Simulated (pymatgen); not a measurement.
# Diffraction lines of YbAlNi

YbAlNi (space group P6̄2m, No. 189), a = 6.743 Å and c = 4.121 Å (computed by DFT). The neutron powder pattern was calculated from the crystal structure from 5° to 60° for neutrons of 1.594 Å (kinematic theory, the nuclei alone scatter, the atoms at rest). Lines under 0.5 % of the strongest are left out.

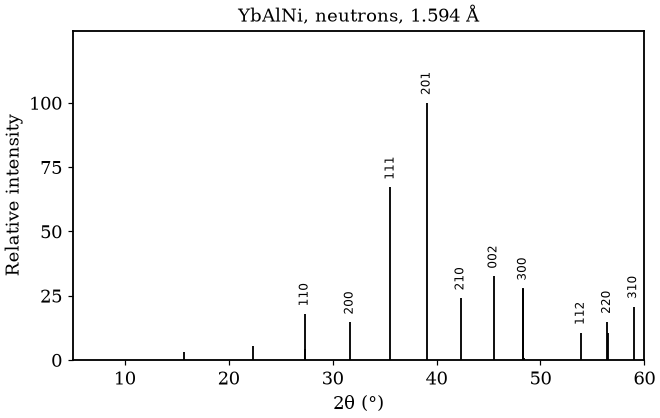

The highest line, (201), stands at 2θ = 39.09° (d = 2.382 Å). The next strongest, (111) at 35.57°, reaches 67 % of it. The first line, (100) at 15.69°, comes from the widest-spaced planes that reflect noticeably, 5.840 Å apart. (201) gathers 12 equivalent planes, which helps it to its height in a powder.

The nine strongest lines:

| 2θ (°) | d (Å) | hkl | planes | relative intensity |
| --- | --- | --- | --- | --- |
| 27.35 | 3.371 | 110 | 6 | 18 |
| 35.57 | 2.609 | 111 | 12 | 67 |
| 39.09 | 2.382 | 201 | 12 | 100 |
| 42.34 | 2.207 | 210 | 12 | 24 |
| 45.51 | 2.061 | 002 | 2 | 32 |
| 48.34 | 1.946 | 300 | 6 | 28 |
| 48.36 | 1.946 | 211 | 24 | 28 |
| 56.43 | 1.686 | 220 | 6 | 15 |
| 58.96 | 1.620 | 310 | 12 | 21 |

The run (pymatgen, neutron powder pattern, YbAlNi) took 1.5 s on 1 thread of Arm Neoverse V1, shared host.
